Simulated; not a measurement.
# Structure of Li₅OsO₆

Li₅OsO₆ (space group C2/m, No. 12), with a = 5.016 Å, b = 8.675 Å, c = 4.981 Å and β = 110.0°. This is the relaxed structure, by PBEsol.

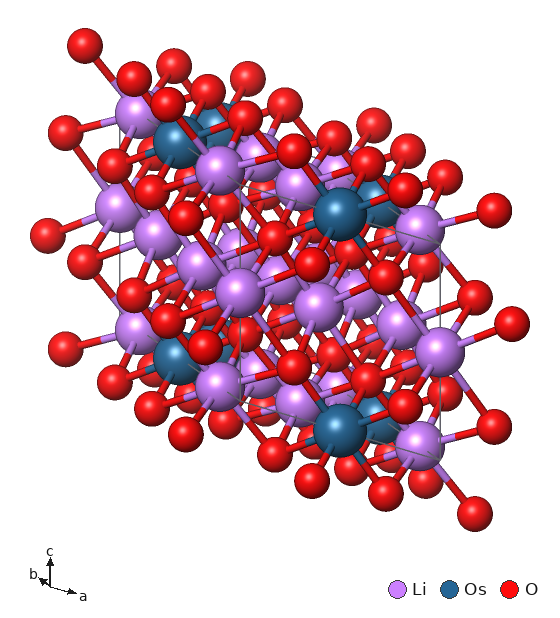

Atoms beyond the cell are drawn where they complete the neighbours of those inside.

Each Li has six O neighbours, 2.03–2.22 Å away, at the corners of a distorted octahedron. Each Os has six O neighbours, 1.88–1.90 Å away, at the corners of an octahedron. The LiO₆ octahedra share edges and corners with one another. No two OsO₆ octahedra have an atom in common. Each O is bound to five Li and one Os. Taken together, the bonds run through the whole crystal in three dimensions.

With 2 formula units in a cell of 203.7 Å³ the density is 5.23 g/cm³.

The run (cell relaxation, PBEsol, spin-polarised, Li5OsO6, 12 atoms, k-mesh 8×8×6, cutoff 420 eV) took 2 min on 8 threads of Arm Neoverse V1, shared host.
